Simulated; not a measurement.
**Single-point calculation, with input and output: Cu$_{3}$Pd**

The run: single-point calculation of Cu$_{3}$Pd (4 atoms in the cell). Method and program: DFT, PBE, plane waves, PAW, no spin polarisation.

The structure derives from an entry of the Crystallography Open Database. Figures and captions count atoms from 1; the log counts them from 0 in places.

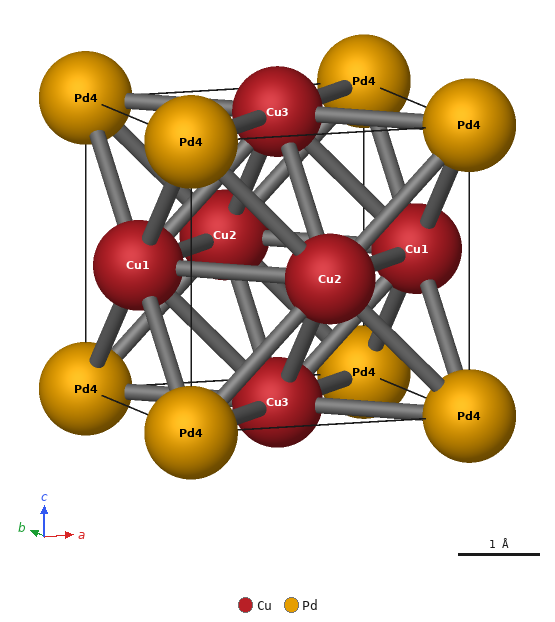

Fig. 1: The input geometry (ball-and-stick view of the cell of the calculation, seen slightly off an axis; atoms are numbered from 1 in the order of the input). An atom can appear more than once, as a periodic image. Near neighbours in the periodic cell (some may lie outside the picture): Cu has 8 Cu at 2.60 to 2.61 Å and 4 Pd at 2.60 to 2.61 Å; Pd has 12 Cu at 2.60 to 2.61 Å.

**The input**
```yaml
crystal:
  lattice:
    - [3.6969996764, 0.0, 0.0]
    - [0.0, 3.6969996764, 0.0]
    - [0.0, 0.0, 3.6589996797]
  atoms:
    - { symbol: Cu, position: [0.0, 0.5, 0.5] }
    - { symbol: Cu, position: [0.5, 0.0, 0.5] }
    - { symbol: Cu, position: [0.5, 0.5, 0.0] }
    - { symbol: Pd, position: [0.0, 0.0, 0.0] }
basis:
  ecutwfc: 420
  ecutrho_ratio: 4
kpoints:
  mp_grid: { grid: [10, 10, 10] }
hamiltonian:
  xc: pbe
scf:
  occupations: { method: gaussian, width: 0.05 }
output:
  forces: true
  stress: true
  write_density: true
  write_potential: true
  elf: true
  volumetric_format: npy
accuracy: low
```

Launched with:
```bash
dft run input.yaml --threads 4 --pin off --max-ram 9216MiB --backend cpu --events-out ev --progress --plain --runs-dir out
```

**The program's output**
```
Engine: dft, aarch64-unknown-linux-gnu
Pseudopotentials: kind: paw
Pseudopotential: Cu, paw, valence charge 19, recommended cutoff 420 eV (normal), Cu.paw
Pseudopotential: Pd, paw, valence charge 18, recommended cutoff 420 eV (normal), Pd.paw
Functional definition: PBE
  parameter kappa = 0.804
  parameter beta = 0.06672455060314922
  exchange = pbe_x(kappa = kappa, mu = beta*pi^2/3)
  correlation = pbe_c(beta = beta)
Crystal: 4 atoms, lattice volume = 50.010 Å³
Basis set: ecut = 420 eV, 981 PW (Γ), exchange–correlation on 50×50×50 points (8 copies of the dense FFT grid, shifted against one another)
Bands: 45, of which v1, the nominal top of the filled ones, is band 38 counted from 1 (37 counted from 0)
Symmetry: 16 space group operations
Space group: P4/mmm (ITA 123), of the structure as read, at distance tolerance 3.7e-5 Å
k-points: 126 of 1000
Non-local potential: Cu, projectors of the file, l = 0: 3, l = 1: 2, l = 2: 3, l = 3: 1
Non-local potential: Pd, projectors of the file, l = 0: 2, l = 1: 2, l = 2: 2, l = 3: 1
PAW form: soft (Blöchl's): semilocal exchange-correlation on the pseudo side does not see the compensation charge
PAW one-centre angular grid: Cu, 590 points (default); XC on 64 Gauss nodes
PAW one-centre angular grid: Pd, 590 points (default); XC on 64 Gauss nodes
Initial density: superposition of atomic densities (neutral atoms: chi_scale 0, normalization atom), corrected by the library's trained network
Initial wavefunctions: pseudopotential atomic-orbital guess
Functional: x = pbe(κ = 0.804, μ = 0.2195149727645171), c = pbe(β = 0.06672455060314922)
SCF iter   1: F=—  HF=-26848.752010 eV  |F-HF|=—  |Δ(HF+E_count)|=         —  Δρ=3.26e-3  dr2=5.90e-3  ethr=1.77e-3  ⟨swp⟩=6.1  Hψ=20524  notcnv=0  defer=3
preconditioner: auto → Kerker (q_TF=auto, 2.919 Å⁻¹)  [metal: Δε(μ)=0.015 eV  Ē_g=9.799 eV  σ=0.050 eV  W_gap=0.16  n_scr=18 (ndim 8)  ℏωp=34.4 eV  f_vac=0.000  D(μ)=1.45/eV (n_scr^D=6)]
SCF iter   2: F=—  HF=-26848.751247 eV  |F-HF|=—  |Δ(HF+E_count)|=   7.64e-4  Δρ=1.55e-3  dr2=1.47e-3  ethr=7.87e-6  ⟨swp⟩=2.0  Hψ=8259  notcnv=0  defer=39
SCF iter   3: F=—  HF=-26848.751090 eV  |F-HF|=—  |Δ(HF+E_count)|=   1.57e-4  Δρ=3.62e-4  dr2=7.71e-5  ethr=1.96e-6  ⟨swp⟩=1.5  Hψ=5845  notcnv=0  defer=39
SCF iter   4: F=—  HF=-26848.751076 eV  |F-HF|=—  |Δ(HF+E_count)|=   1.41e-5  Δρ=2.23e-4  dr2=2.03e-5  ethr=1.03e-7  ⟨swp⟩=2.1  Hψ=7895  notcnv=0  defer=39
SCF iter   5: F=—  HF=-26848.751072 eV  |F-HF|=—  |Δ(HF+E_count)|=   3.76e-6  Δρ=4.75e-5  dr2=9.46e-7  ethr=2.71e-8  ⟨swp⟩=2.0  Hψ=7542  notcnv=0  defer=39
SCF iter   6: F=—  HF=-26848.751072 eV  |F-HF|=—  |Δ(HF+E_count)|=   1.47e-7  Δρ=1.46e-5  dr2=1.21e-7  ethr=1.26e-9  ⟨swp⟩=2.0  Hψ=8695  notcnv=0  defer=39
SCF iter   7: F=-26848.751072 eV  HF=-26848.751072 eV  |F-HF|=7.18e-9  |Δ(HF+E_count)|=   4.76e-9  Δρ=4.03e-6  dr2=1.16e-8  ethr=1.33e-10  ⟨swp⟩=10.2  Hψ=35723  notcnv=0
SCF 1 converged in 7 iterations: F = -26848.751072 eV  dr2 = 1.16e-8
  greatest PAW one-centre occupation: 1.000 electrons in one spin orbital (limit 2), on the Cu atom at site 1 (counted from 0), in its partial waves of l = 0
```

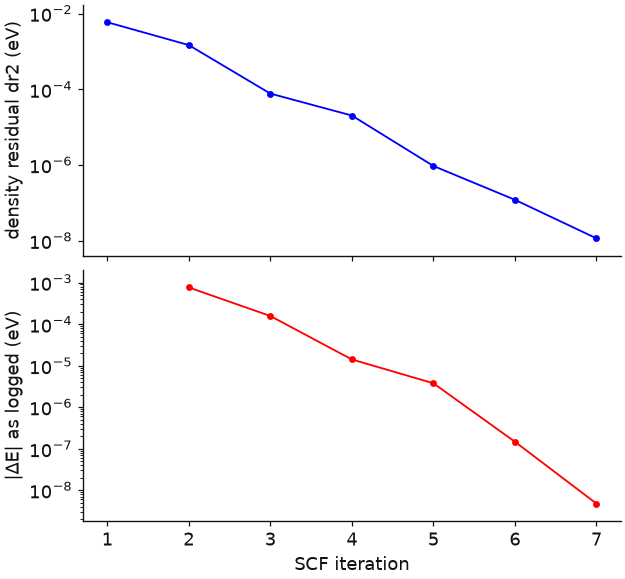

Fig. 2: Convergence of the self-consistent field: density residual dr2 and size of the energy change against the SCF iteration. The residual falls at every step.

```
SCF converged after 7 iterations
Free energy (F): -26848.751072 eV
Harris-Foulkes:  -26848.751072 eV  (|F-HF|=7.18e-9)
Internal energy: -26848.749152 eV  (E = F + TS)
E sigma→0 (E₀):  -26848.750112 eV
Entropy (-TS):   -0.001919 eV (-0.480 meV/atom)
Fermi energy:    17.583467 eV
--- Per-component energies (eV) ---
  E_band       = -1188.856728
  E_kinetic    = 1415.404053
  E_local      = -13998.529290  (includes V_loc(G=0)·N_el)
  E_nonlocal   = 1390.188083
  E_hartree    = 6127.027410
  E_xc         = -437.752530
  E_vxc        = -558.905885  (∫ρ·V_xc dr)
  E_paw        = -8742.199184  (= ΣΔE_a)
  E_vpaw       = -1691.073718  (= ΣTr[D̂ρ^β])
  E_aug_tail   = 0.001029  (compensation charges beyond the density's cutoff)
  E_ewald      = -12602.888723
  E_smearing   = -0.001919  (= −TS)
  E_closure    = -0.000000  (closes the sum)
  Σ components = -26848.751072   (vs F -26848.751072, Δ=0.00e0)
--- Forces (eV/Å), atoms counted from 1 ---
  atom   1  Cu     0.00000000     0.00000000     0.00000000
  atom   2  Cu    -0.00000000     0.00000000     0.00000000
  atom   3  Cu     0.00000000     0.00000000     0.00000000
  atom   4  Pd    -0.00000000     0.00000000     0.00000000
  max |Σ_I F_I| component: 1.48e-28 eV/Å
--- Stress (GPa, compression-positive) ---
        4.320027       0.000000       0.000000
        0.000000       4.320027       0.000000
        0.000000       0.000000       4.975502
  P = ⅓ Tr σ = 4.5385 GPa (45.385 kbar)
--- Band table (eV; the first three rows and the last of 126) ---
  k-point 0: bands = ["-94.5737", "-94.5575", "-94.5526", "-66.6065", "-51.9879", "-51.9775", "-51.9775", "-51.9258", "-51.9258", "-51.9170", "-51.9111", "-51.9098", "-51.9098", "-32.3447", "-32.3447", "-32.3425", "8.9367", "12.4443", "12.4502", "13.1891", "13.1950", "13.1950", "13.3091", "14.9085", "14.9085", "14.9649", "15.7985", "15.8455", "16.3060", "16.4202", "16.4365", "16.4365", "16.7660", "16.7757", "17.1675", "17.2166", "17.2166", "19.6066", "19.6066", "19.8204", "25.8336", "25.8601", "26.1100", "29.6743", "29.6743"]
  k-point 1: bands = ["-94.5735", "-94.5576", "-94.5526", "-66.6065", "-51.9869", "-51.9767", "-51.9767", "-51.9265", "-51.9265", "-51.9170", "-51.9122", "-51.9099", "-51.9099", "-32.3447", "-32.3447", "-32.3434", "9.0605", "12.5023", "12.5037", "13.2256", "13.2357", "13.2357", "13.3458", "14.9232", "14.9401", "14.9401", "15.8113", "15.8115", "16.2746", "16.3034", "16.3034", "16.4203", "16.7119", "16.7275", "16.9917", "16.9917", "17.1649", "19.1906", "20.0055", "20.0055", "25.8400", "25.8533", "26.9572", "29.5012", "29.5848"]
  k-point 2: bands = ["-94.5731", "-94.5580", "-94.5526", "-66.6064", "-51.9840", "-51.9744", "-51.9744", "-51.9285", "-51.9285", "-51.9171", "-51.9153", "-51.9102", "-51.9102", "-32.3456", "-32.3448", "-32.3448", "9.4260", "12.6167", "12.6698", "13.3308", "13.3581", "13.3581", "13.4556", "14.8039", "15.0343", "15.0343", "15.7141", "15.8472", "15.9024", "15.9024", "16.1759", "16.4205", "16.5149", "16.6235", "16.6235", "16.6297", "17.1583", "17.9312", "20.9120", "20.9120", "25.7821", "25.9120", "28.8764", "28.8764", "28.8867"]
  k-point 125: bands = ["-94.5719", "-94.5559", "-94.5559", "-66.6059", "-52.0138", "-51.9547", "-51.9547", "-51.9432", "-51.9430", "-51.9355", "-51.9024", "-51.9024", "-51.8957", "-32.3500", "-32.3500", "-32.3488", "12.3061", "12.3061", "12.3110", "13.3357", "14.6699", "14.7430", "14.8577", "14.8577", "14.9007", "14.9390", "14.9850", "14.9850", "16.3034", "16.3034", "16.3158", "16.7170", "16.7234", "16.7234", "16.7619", "16.8382", "16.8795", "17.4408", "17.4408", "17.4586", "22.4836", "22.5285", "22.5285", "23.2284", "37.1162"]
```

**File rho_z.tsv**
```
# z_ang	rho[e/angstrom^3]
# format = dft-planar-average/11
# lattice	3.696999676	0.000000000	0.000000000
# lattice	0.000000000	3.696999676	0.000000000
# lattice	0.000000000	0.000000000	3.658999680
# sites	4
# site	29	0.000000000	1.848499838	1.829499840
# site	29	1.848499838	0.000000000	1.829499840
# site	29	1.848499838	1.848499838	0.000000000
# site	46	0.000000000	0.000000000	0.000000000
0.000000	3.202362e0
0.146360	2.823481e0
0.292720	2.010820e0
0.439080	1.257444e0
0.585440	7.452978e-1
0.731800	4.609794e-1
0.878160	3.442705e-1
1.024520	3.380504e-1
1.170880	4.508384e-1
1.317240	7.771615e-1
1.463600	1.502178e0
1.609960	2.684143e0
1.756320	3.750218e0
1.902680	3.750218e0
2.049040	2.684143e0
2.195400	1.502178e0
2.341760	7.771615e-1
2.488120	4.508384e-1
2.634480	3.380504e-1
2.780840	3.442705e-1
2.927200	4.609794e-1
3.073560	7.452978e-1
3.219920	1.257444e0
3.366280	2.010820e0
3.512640	2.823481e0
```

**File v_z.tsv**
```
# z_ang	v_es[eV]	v_tot[eV]
# format = dft-planar-average/11
# xc	pbe
# density_cutoff_ev	1680
# datasets	Cu=:simpson_from_first_knot:soft	Pd=:simpson_from_first_knot:soft
# lattice	3.696999676	0.000000000	0.000000000
# lattice	0.000000000	3.696999676	0.000000000
# lattice	0.000000000	0.000000000	3.658999680
# sites	4
# site	29	0.000000000	1.848499838	1.829499840
# site	29	1.848499838	0.000000000	1.829499840
# site	29	1.848499838	1.848499838	0.000000000
# site	46	0.000000000	0.000000000	0.000000000
0.000000	1.970173e0	-1.239239e1
0.146360	2.675863e0	-1.150751e1
0.292720	4.661212e0	-9.027158e0
0.439080	7.553404e0	-5.431228e0
0.585440	1.084235e1	-1.343455e0
0.731800	1.382035e1	2.418862e0
0.878160	1.564047e1	4.782948e0
1.024520	1.545434e1	4.687404e0
1.170880	1.338673e1	2.282704e0
1.317240	1.035558e1	-1.319701e0
1.463600	7.396459e0	-4.913868e0
1.609960	5.255127e0	-7.633267e0
1.756320	4.174108e0	-9.065602e0
1.902680	4.174108e0	-9.065602e0
2.049040	5.255127e0	-7.633267e0
2.195400	7.396459e0	-4.913868e0
2.341760	1.035558e1	-1.319701e0
2.488120	1.338673e1	2.282704e0
2.634480	1.545434e1	4.687404e0
2.780840	1.564047e1	4.782948e0
2.927200	1.382035e1	2.418862e0
3.073560	1.084235e1	-1.343455e0
3.219920	7.553404e0	-5.431228e0
3.366280	4.661212e0	-9.027158e0
3.512640	2.675863e0	-1.150751e1
```

**Results in brief**

| quantity | value |
| --- | --- |
| outcome | converged |
| space group (tolerance 0.01 Å) | P4/mmm (123) |
| electrons treated | 75 |
| free energy | −26848.7511 eV |
| Fermi energy | 17.583 eV |
| pressure | 4.54 GPa |
| largest force (length of the vector) | under 0.001 eV/Å |
| hardware | 4 threads of Arm Neoverse N1, 24 GiB of memory available, shared host |
| wall time | 8.3 s (CPU time 32 s) |
| peak memory | 0.5 GiB |

**Remarks**

Settings chosen away from the usual ones: accuracy = "low". These settings are looser than, or depart from, a standard set-up, so the numbers are not reference values for this system. The input asks for low accuracy.
